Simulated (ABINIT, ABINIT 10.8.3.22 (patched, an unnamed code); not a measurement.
# How the form of the self-energy moves the gap of AlP (P6_3mc)

Wanted: the gap of AlP (P6_3mc) under several approximations, with cost.

Calculated with ABINIT 10.8.3.22 (patched build); LDA and many-body steps on it, plane waves.

## 1. Set-up

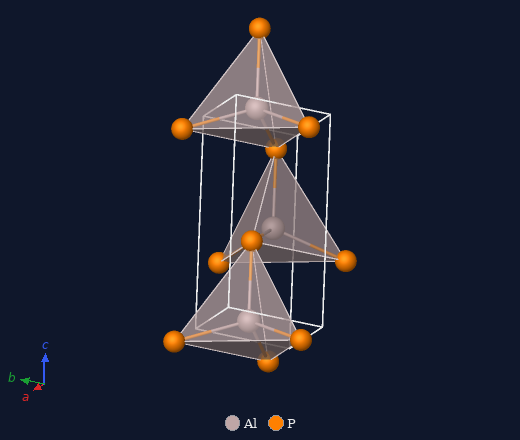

Start, viewed from a free direction; aluminium light grey, phosphorus orange. Some periodic images of atoms are drawn too.

The cell and positions are those that the Materials Project relaxed with its own functionals (PBE, PBE+U or r2SCAN), kept fixed. This is not the form that AlP usually takes at ambient conditions.

## 2. Empty states on the mesh, 3×3×2 mesh, 212 bands

This step: ABINIT 10.8.3.22 (patched build); DFT, LDA, plane waves, norm-conserving pseudopotentials.

The sums over transitions need many empty states on a uniform mesh; this step solves for them.

run.abi reads:

```
acell 3*1.0 Angstrom
rprim 
  3.863482788917 0.000000000021 0.000000000000
  -1.931741394477 3.345874242275 0.000000000000
  0.000000000000 0.000000000000 6.341443150000
ntypat 2
znucl 13 15
natom 4
typat 1 1 2 2
xred 
  0.333333333333 0.666666666667 0.000069000000
  0.666666666667 0.333333333333 0.500069000000
  0.333333333333 0.666666666667 0.374931000000
  0.666666666667 0.333333333333 0.874931000000
pp_dirpath "pseudos"
pseudos "Al.upf, P.upf"
ecut 18
ngkpt 3 3 2
nshiftk 1
shiftk 0 0 0
kptopt 1
chksymbreak 0
iscf -2
irdden 1
istwfk *1
nband 212
nbdbuf 18
tolwfr 1e-09
nstep 60
prtvol 0
indata_prefix "in"
outdata_prefix "out"
tmpdata_prefix "tmp"
```

On the command line:

```
abinit run.abi > log
```

Numbers of over 12 decimals in the logs are rounded to 6 here.

Log:

```text
.Version 10.8.3.22 of ABINIT. v10.8.2 released Aug 2026.

 Symmetries : space group P6_3 m c (#186); Bravais hP (primitive hexag.)
[... echo of the input left out ...]
== DATASET  1 ==================================================================
-   mpi_nproc: 1, omp_nthreads: -1 (-1 if OMP is not activated)

--- !DatasetInfo
iteration_state: {dtset: 1, }
dimensions: {natom: 4, nkpt: 6, mband: 212, nsppol: 1, nspinor: 1, nspden: 1, mpw: 2040, }
cutoff_energies: {ecut:  18.0, pawecutdg:  -1.0, }
[...]
3.50255    3.50255    3.51463    3.52557    3.52859    3.52859    3.53266    3.55053
   3.55053    3.57129    3.57129    3.57876    3.57876    3.58737    3.61356    3.61357
   3.61509    3.65770    3.65801    3.66274
 prteigrs : prtvol=0 or 1, do not print more k-points.

== END DATASET(S) ==============================================================
================================================================================

 -outvars: echo values of variables after computation  --------
            nband         212
             nkpt           6
          spgroup         186
 [... the other variables as echoed above ...]

 Calculation completed.
```

Wall time 90 s (1 MPI rank of Arm Neoverse V1, shared host); peak memory 0.1 GiB.

This step gave:

```yaml
gap: 2.102 eV
k_of_the_valence_top: 0, 0, 0
k_of_the_conduction_bottom: 0.3333, 0.3333, 0
least_direct_gap: 2.257 eV
k_points_computed: 6
lowest_point_of_the_top_converged_band_above_the_valence_top: 89.5883 eV
```

On this mesh the gap is 2.102 eV.

The density comes from a self-consistent run that is not shown.

## 3. Screening, 3×3×2 mesh, 83 bands, screening to 114.3 eV

The RPA dielectric matrix is built and inverted for each q.

This step: RPA screening on LDA, plane waves, norm-conserving pseudopotentials.

Edit run.abi of step 2 so:

```diff
@@ -22,10 +22,11 @@
 chksymbreak 0
-iscf -2
-irdden 1
 istwfk *1
-nband 212
-nbdbuf 18
-tolwfr 1e-09
-nstep 60
-prtvol 0
+occopt 1
+irdwfk 1
+optdriver 3
+nband 83
+ecuteps 4.2
+inclvkb 2
+awtr 1
+symchi 1
 indata_prefix "in"
```

On the command line:

```
abinit run.abi > log
```

Log:

```text
.Version 10.8.3.22 of ABINIT. v10.8.2 released Aug 2026.

 Symmetries : space group P6_3 m c (#186); Bravais hP (primitive hexag.)
[... echo of the input left out ...]
== DATASET  1 ==================================================================
-   mpi_nproc: 1, omp_nthreads: -1 (-1 if OMP is not activated)

--- !DatasetInfo
iteration_state: {dtset: 1, }
dimensions: {natom: 4, nkpt: 6, mband: 83, nsppol: 1, nspinor: 1, nspden: 1, mpw: 2040, }
cutoff_energies: {ecut:  18.0, pawecutdg:  -1.0, }
electrons: {nelect:   1.60000000E+01, charge:   0.00000000E+00, occopt:   1.00000000E+00, tsmear:   1.00000000E-02, }

 SCREENING: Calculation of the susceptibility and dielectric matrices

 Based on a program developped by R.W. Godby, V. Olevano, G. Onida, and L. Reining.
 Incorporated in ABINIT by V. Olevano, G.-M. Rignanese, and M. Torrent.
.Using double precision arithmetic ; gwpc =  8

[... cell and pseudopotentials left out ...]
--------------------------------------------------------------------------------

 ==== K-mesh for the wavefunctions ====
 Number of points in the irreducible wedge :     6
[... list of points left out ...]
 Together with 12 symmetry operations and time-reversal symmetry
 yields    18 points in the full Brillouin Zone.

 ==== Q-mesh for the screening function ====
 Number of points in the irreducible wedge :     6
[... list of points left out ...]
 Together with 12 symmetry operations and time-reversal symmetry
 yields    18 points in the full Brillouin Zone.

 setmesh: FFT mesh size selected  =    18x   18x   36
          total number of points  =        11664

 vcoul_init : cutoff-mode = AUXILIARY_FUNCTION
 q-points for optical limit:   1
     1)      0.000010    0.000020    0.000030

- screening: taking advantage of time-reversal symmetry
- Maximum band index for partially occupied states nbvw = 8
- Remaining bands to be divided among processors   nbcw = 75
- Number of bands treated by each node ~75

 Number of electrons calculated from density =   16.0000; Expected =   16.0000
 average of density, n =  0.028923
 r_s =    2.0209
 omega_plasma =   16.4051 [eV]

 calculating chi0 at frequencies [eV] :
  1    0.000000E+00    0.000000E+00
  2    0.000000E+00    1.640510E+01

--------------------------------------------------------------------------------
  q-point number  1        q = ( 0.000000, 0.000000, 0.000000) [r.l.u.]
--------------------------------------------------------------------------------
[... chi0 elements left out ...]
 For q-point:  0.000010 0.000020 0.000030
  dielectric constant =  11.8394
  dielectric constant without local fields =  13.5567

  Average fulfillment of the sum rule on Im[epsilon] for q-point    1 :     76.22  [%]
[... wings left out ...]
  q-point number  2        q = ( 0.333333, 0.000000, 0.000000) [r.l.u.]
--------------------------------------------------------------------------------
[... chi0 elements left out ...]
  Average fulfillment of the sum rule on Im[epsilon] for q-point    2 :     80.37  [%]

 [... 4 further q-points ...]
```

It took 15 s on 1 MPI rank; peak memory 0.16 GiB.

Numbers from this step:

```yaml
eps_infinity_with_local_fields_on_this_mesh_along_the_program_s_q_direction: 11.84
the_same_without_local_fields: 13.56
plasma_frequency: 16.41 eV
plane_waves_in_the_screening_matrix: 245
```

Local fields lower ε∞ by 13 %. On a Γ-centred mesh this coarse the value itself is usually too large, while a short band sum pulls it down.

## 4. G0W0, Godby-Needs plasmon pole

The self-energy is evaluated for the states that the input lists, and the levels follow from it, in one-shot runs by the linearised quasiparticle equation.

This step: G0W0 on LDA, plane waves, norm-conserving pseudopotentials.

Edit run.abi of step 3 so:

```diff
@@ -25,8 +25,17 @@
 irdwfk 1
-optdriver 3
+optdriver 4
 nband 83
+gwcalctyp 0
+ecutsigx 18
+symsigma 1
+nkptgw 2
+kptgw 
+  0.0000000000 0.0000000000 0.0000000000
+  0.3333333333 0.3333333333 0.0000000000
+bdgw 
+  7 10
+  6 11
 ecuteps 4.2
-inclvkb 2
-awtr 1
-symchi 1
+irdscr 1
+ppmodel 1
 indata_prefix "in"
```

On the command line:

```
abinit run.abi > log
```

Log:

```text
.Version 10.8.3.22 of ABINIT. v10.8.2 released Aug 2026.

 Symmetries : space group P6_3 m c (#186); Bravais hP (primitive hexag.)
[... echo of the input left out ...]
== DATASET  1 ==================================================================
-   mpi_nproc: 1, omp_nthreads: -1 (-1 if OMP is not activated)

--- !DatasetInfo
iteration_state: {dtset: 1, }
dimensions: {natom: 4, nkpt: 6, mband: 83, nsppol: 1, nspinor: 1, nspden: 1, mpw: 2040, }
cutoff_energies: {ecut:  18.0, pawecutdg:  -1.0, }
electrons: {nelect:   1.60000000E+01, charge:   0.00000000E+00, occopt:   1.00000000E+00, tsmear:   1.00000000E-02, }

 SIGMA: Calculation of the GW corrections

 Based on a program developped by R.W. Godby, V. Olevano, G. Onida, and L. Reining.
 Incorporated in ABINIT by V. Olevano, G.-M. Rignanese, and M. Torrent.
.Using double precision arithmetic ; gwpc =  8

[... cell and pseudopotentials left out ...]
--------------------------------------------------------------------------------

 ==== K-mesh for the wavefunctions ====
 Number of points in the irreducible wedge :     6
[... list of points left out ...]
 Together with 12 symmetry operations and time-reversal symmetry
 yields    18 points in the full Brillouin Zone.

 ==== Q-mesh for screening function ====
 Number of points in the irreducible wedge :     6
[... list of points left out ...]
 Together with 12 symmetry operations and time-reversal symmetry
 yields    18 points in the full Brillouin Zone.

 vcoul_init : cutoff-mode = AUXILIARY_FUNCTION
 q-points for optical limit:   1
     1)      0.000010    0.000020    0.000030
 setmesh: FFT mesh size selected  =    27x   27x   48
          total number of points  =        34992

 Number of electrons calculated from density =   16.0000; Expected =   16.0000
 average of density, n =  0.028923
 r_s =    2.0209
 omega_plasma =   16.4051 [eV]

 === KS Band Gaps ===
  >>>> For spin  1
   Minimum direct gap =   2.2566 [eV], located at k-point      :   0.0000  0.0000  0.0000
   Fundamental gap    =   2.1020 [eV], Top of valence bands at :   0.0000  0.0000  0.0000
                                       Bottom of conduction at :   0.3333  0.3333  0.0000
 SIGMA fundamental parameters:
 PLASMON POLE MODEL  1
 number of plane-waves for SigmaX                 1985
 number of plane-waves for SigmaC and W            245
 number of plane-waves for wavefunctions          1985
 number of bands                                    83
 number of independent spin polarizations            1
 number of spinorial components                      1
 number of k-points in IBZ                           6
 number of q-points in IBZ                           6
 number of symmetry operations                      12
 number of k-points in BZ                           18
 number of q-points in BZ                           18
 number of frequencies for dSigma/dE                 9
 frequency step for dSigma/dE [eV]                0.25
 number of omega for Sigma on real axis              0
 max omega for Sigma on real axis  [eV]           0.00
 zcut for avoiding poles [eV]                     0.10

 EPSILON^-1 parameters (SCR file):
 dimension of the eps^-1 matrix on file            245
 dimension of the eps^-1 matrix used               245
 number of plane-waves for wavefunctions          1985
 number of bands                                    83
 number of q-points in IBZ                           6
 number of frequencies                               2
 number of real frequencies                          1
 number of imag frequencies                          1

 matrix elements of self-energy operator (all in [eV])

 Perturbative Calculation

--- !SelfEnergy_ee
iteration_state: {dtset: 1, }
kpoint     : [   0.000,    0.000,    0.000, ]
spin       : 1
KS_gap     :    2.257
QP_gap     :    3.175
Delta_QP_KS:    0.919
data: !SigmaeeData |
     Band     E0 <VxcDFT>   SigX SigC(E0)      Z dSigC/dE  Sig(E)    E-E0       E
        7   4.125 -11.863 -14.118   1.771   0.768  -0.302 -12.235  -0.372   3.753
        8   4.125 -11.863 -14.118   1.771   0.768  -0.302 -12.235  -0.372   3.753
        9   6.382  -9.607  -5.102  -3.809   0.785  -0.273  -9.060   0.547   6.929
       10   7.173 -10.176  -5.506  -3.994   0.781  -0.280  -9.647   0.528   7.701

--- !SelfEnergy_ee
iteration_state: {dtset: 1, }
kpoint     : [   0.333,    0.333,    0.000, ]
spin       : 1
KS_gap     :    4.560
QP_gap     :    5.433
Delta_QP_KS:    0.873
data: !SigmaeeData |
     Band     E0 <VxcDFT>   SigX SigC(E0)      Z dSigC/dE  Sig(E)    E-E0       E
        6   1.501 -10.566 -13.352   2.259   0.757  -0.320 -10.965  -0.400   1.101
        7   1.501 -10.566 -13.352   2.259   0.757  -0.320 -10.965  -0.400   1.101
        8   1.667 -10.640 -13.428   2.203   0.758  -0.319 -11.083  -0.444   1.224
        9   6.227  -8.291  -4.201  -3.552   0.798  -0.254  -7.861   0.429   6.657
       10  10.133 -10.702  -5.455  -4.453   0.765  -0.307 -10.095   0.607  10.740
       11  10.133 -10.702  -5.455  -4.453   0.765  -0.307 -10.095   0.607  10.740

== END DATASET(S) ==============================================================
================================================================================

 -outvars: echo values of variables after computation  --------
           etotal      0.0000000000E+00
            nband          83
             nkpt           6
          spgroup         186
 [... the other variables as echoed above ...]

 Calculation completed.
```

The job ended after 19 s (1 MPI rank; peak memory 0.18 GiB).

This step gave:

```yaml
g0w0_gap_on_the_points_computed: 2.904 eV
starting_gap_on_the_mesh: 2.102 eV
k_of_the_valence_top: 0, 0, 0
k_of_the_conduction_bottom: 0.3333, 0.3333, 0
z_at_the_valence_top: 0.768
z_at_the_conduction_bottom: 0.798
least_direct_g0w0_gap_on_the_computed_points: 3.176 eV
```

The gap on the mesh goes from 2.10 eV to 2.90 eV, a correction of +0.80 eV.

## 5. G0W0, Engel-Farid plasmon pole

Edit run.abi of step 4 so:

```diff
@@ -39,3 +39,3 @@
 irdscr 1
-ppmodel 1
+ppmodel 4
 indata_prefix "in"
```

On the command line:

```
abinit run.abi > log
```

Log:

```text
.Version 10.8.3.22 of ABINIT. v10.8.2 released Aug 2026.

 Symmetries : space group P6_3 m c (#186); Bravais hP (primitive hexag.)
[... echo of the input left out ...]
== DATASET  1 ==================================================================
-   mpi_nproc: 1, omp_nthreads: -1 (-1 if OMP is not activated)

--- !DatasetInfo
iteration_state: {dtset: 1, }
dimensions: {natom: 4, nkpt: 6, mband: 83, nsppol: 1, nspinor: 1, nspden: 1, mpw: 2040, }
cutoff_energies: {ecut:  18.0, pawecutdg:  -1.0, }
electrons: {nelect:   1.60000000E+01, charge:   0.00000000E+00, occopt:   1.00000000E+00, tsmear:   1.00000000E-02, }

 SIGMA: Calculation of the GW corrections

 Based on a program developped by R.W. Godby, V. Olevano, G. Onida, and L. Reining.
 Incorporated in ABINIT by V. Olevano, G.-M. Rignanese, and M. Torrent.
.Using double precision arithmetic ; gwpc =  8

[... cell and pseudopotentials left out ...]
--------------------------------------------------------------------------------

 ==== K-mesh for the wavefunctions ====
 Number of points in the irreducible wedge :     6
[... list of points left out ...]
 Together with 12 symmetry operations and time-reversal symmetry
 yields    18 points in the full Brillouin Zone.

 ==== Q-mesh for screening function ====
 Number of points in the irreducible wedge :     6
[... list of points left out ...]
 Together with 12 symmetry operations and time-reversal symmetry
 yields    18 points in the full Brillouin Zone.

 vcoul_init : cutoff-mode = AUXILIARY_FUNCTION
 q-points for optical limit:   1
     1)      0.000010    0.000020    0.000030
 setmesh: FFT mesh size selected  =    27x   27x   48
          total number of points  =        34992

 Number of electrons calculated from density =   16.0000; Expected =   16.0000
[...]
number of omega for Sigma on real axis              0
 max omega for Sigma on real axis  [eV]           0.00
 zcut for avoiding poles [eV]                     0.10

 EPSILON^-1 parameters (SCR file):
 dimension of the eps^-1 matrix on file            245
 dimension of the eps^-1 matrix used               245
 number of plane-waves for wavefunctions          1985
 number of bands                                    83
 number of q-points in IBZ                           6
 number of frequencies                               2
 number of real frequencies                          1
 number of imag frequencies                          1

 matrix elements of self-energy operator (all in [eV])

 Perturbative Calculation

--- !SelfEnergy_ee
iteration_state: {dtset: 1, }
kpoint     : [   0.000,    0.000,    0.000, ]
spin       : 1
KS_gap     :    2.257
QP_gap     :    3.212
Delta_QP_KS:    0.955
data: !SigmaeeData |
     Band     E0 <VxcDFT>   SigX SigC(E0)      Z dSigC/dE  Sig(E)    E-E0       E
        7   4.125 -11.863 -14.118   1.553   0.776  -0.289 -12.407  -0.544   3.581
        8   4.125 -11.863 -14.118   1.553   0.776  -0.289 -12.407  -0.544   3.581
        9   6.382  -9.607  -5.102  -3.986   0.791  -0.264  -9.196   0.411   6.793
[...]
--- !SelfEnergy_ee
iteration_state: {dtset: 1, }
kpoint     : [   0.333,    0.333,    0.000, ]
spin       : 1
KS_gap     :    4.560
QP_gap     :    5.517
Delta_QP_KS:    0.958
data: !SigmaeeData |
     Band     E0 <VxcDFT>   SigX SigC(E0)      Z dSigC/dE  Sig(E)    E-E0       E
[...]
10  10.133 -10.702  -5.455  -4.567   0.772  -0.295 -10.177   0.525  10.658
       11  10.133 -10.702  -5.455  -4.567   0.772  -0.295 -10.177   0.525  10.658

== END DATASET(S) ==============================================================
================================================================================

 -outvars: echo values of variables after computation  --------
           etotal      0.0000000000E+00
            nband          83
             nkpt           6
          spgroup         186
 [... the other variables as echoed above ...]

 Calculation completed.
```

It took 6.7 s on 1 MPI rank; peak memory 0.18 GiB.

Numbers from this step:

- G0W0 gap on the points computed: 2.963 eV
- starting gap on the mesh: 2.102 eV
- k of the valence top: 0, 0, 0
- k of the conduction bottom: 0.3333, 0.3333, 0
- Z at the valence top: 0.776
- Z at the conduction bottom: 0.803
- least direct G0W0 gap on the computed points: 3.212 eV

Against G0W0 in ABINIT (3×3×2 mesh, 83 bands, screening to 114.3 eV, Godby-Needs plasmon pole), the gap moves by +0.059 eV.

## 6. G0W0, Hybertsen-Louie plasmon pole

Edit run.abi of step 5 so:

```diff
@@ -39,3 +39,3 @@
 irdscr 1
-ppmodel 4
+ppmodel 2
 indata_prefix "in"
```

On the command line:

```
abinit run.abi > log
```

Log:

```text
.Version 10.8.3.22 of ABINIT. v10.8.2 released Aug 2026.

 Symmetries : space group P6_3 m c (#186); Bravais hP (primitive hexag.)
[... echo of the input left out ...]
== DATASET  1 ==================================================================
-   mpi_nproc: 1, omp_nthreads: -1 (-1 if OMP is not activated)

--- !DatasetInfo
iteration_state: {dtset: 1, }
dimensions: {natom: 4, nkpt: 6, mband: 83, nsppol: 1, nspinor: 1, nspden: 1, mpw: 2040, }
cutoff_energies: {ecut:  18.0, pawecutdg:  -1.0, }
[...]
Band     E0 <VxcDFT>   SigX SigC(E0)      Z dSigC/dE  Sig(E)    E-E0       E
[...]
10  10.133 -10.702  -5.455  -4.556   0.784  -0.275 -10.160   0.542  10.675
       11  10.133 -10.702  -5.455  -4.556   0.784  -0.275 -10.160   0.542  10.675

== END DATASET(S) ==============================================================
================================================================================

 -outvars: echo values of variables after computation  --------
           etotal      0.0000000000E+00
            nband          83
             nkpt           6
          spgroup         186
 [... the other variables as echoed above ...]

 Calculation completed.
```

It took 18 s on 1 MPI rank; peak memory 0.18 GiB.

Numbers from this step:

```yaml
g0w0_gap_on_the_points_computed: 2.943 eV
starting_gap_on_the_mesh: 2.102 eV
k_of_the_valence_top: 0, 0, 0
k_of_the_conduction_bottom: 0.3333, 0.3333, 0
least_direct_g0w0_gap_on_the_computed_points: 3.189 eV
```

Against G0W0 in ABINIT (3×3×2 mesh, 83 bands, screening to 114.3 eV, Godby-Needs plasmon pole), the gap moves by +0.039 eV.

## 7. One-shot COHSEX

This step: one-shot COHSEX on LDA, plane waves, norm-conserving pseudopotentials.

Edit run.abi of step 6 so:

```diff
@@ -27,3 +27,3 @@
 nband 83
-gwcalctyp 0
+gwcalctyp 7
 ecutsigx 18
@@ -39,3 +39,2 @@
 irdscr 1
-ppmodel 2
 indata_prefix "in"
```

On the command line:

```
abinit run.abi > log
```

Log:

```text
.Version 10.8.3.22 of ABINIT. v10.8.2 released Aug 2026.

 Symmetries : space group P6_3 m c (#186); Bravais hP (primitive hexag.)
[... echo of the input left out ...]
== DATASET  1 ==================================================================
-   mpi_nproc: 1, omp_nthreads: -1 (-1 if OMP is not activated)

--- !DatasetInfo
iteration_state: {dtset: 1, }
dimensions: {natom: 4, nkpt: 6, mband: 83, nsppol: 1, nspinor: 1, nspden: 1, mpw: 2040, }
cutoff_energies: {ecut:  18.0, pawecutdg:  -1.0, }
[...]
Band     E0 <VxcDFT>   SigX SigC(E0)      Z dSigC/dE  Sig(E)    E-E0       E
[...]
10  10.133 -10.702  -5.455  -6.297   1.000   0.000 -11.752  -1.050   9.083
       11  10.133 -10.702  -5.455  -6.297   1.000   0.000 -11.752  -1.050   9.083

== END DATASET(S) ==============================================================
================================================================================

 -outvars: echo values of variables after computation  --------
           etotal      0.0000000000E+00
            nband          83
             nkpt           6
          spgroup         186
 [... the other variables as echoed above ...]

 Calculation completed.
```

Run time: 2.3 s. Hardware: 1 MPI rank; peak memory 0.12 GiB.

Numbers from this step:

```yaml
quasiparticle_gap_on_the_points_computed: 3.772 eV
starting_gap_on_the_mesh: 2.102 eV
k_of_the_valence_top: 0, 0, 0
k_of_the_conduction_bottom: 0.3333, 0.3333, 0
least_direct_quasiparticle_gap_on_the_computed_points: 3.844 eV
```

Against G0W0 in ABINIT (3×3×2 mesh, 83 bands, screening to 114.3 eV, Godby-Needs plasmon pole), the gap moves by +0.868 eV.

[end of part 1 of 2]

[Paths, hosts, dates, memory and timing lines, banners, echoed tables and standing remarks are left out of the program output.]

[Logs are printed without paths, hosts, clocks, repeated set-up lines and the standing remarks that a program may print on its own settings, such as how far it seeks lower states.]

[Runs of the session that timed out or met a known fault of the program may be left out.]

[Hosts, paths, dates, database ids (printed as entryN), source tags and the programs' standing remarks are cut or masked in the printed files.]

[G0W0 gaps are taken among the corrected bands and points alone; a level outside them can change the order at an edge.]

[Where the unnamed code stands beside ABINIT at settings called matched, ABINIT's density can come from a denser mesh and the files from another edition; pairs whose starting gaps differed by over 0.03 eV were left out, so agreement reads better than it is.]
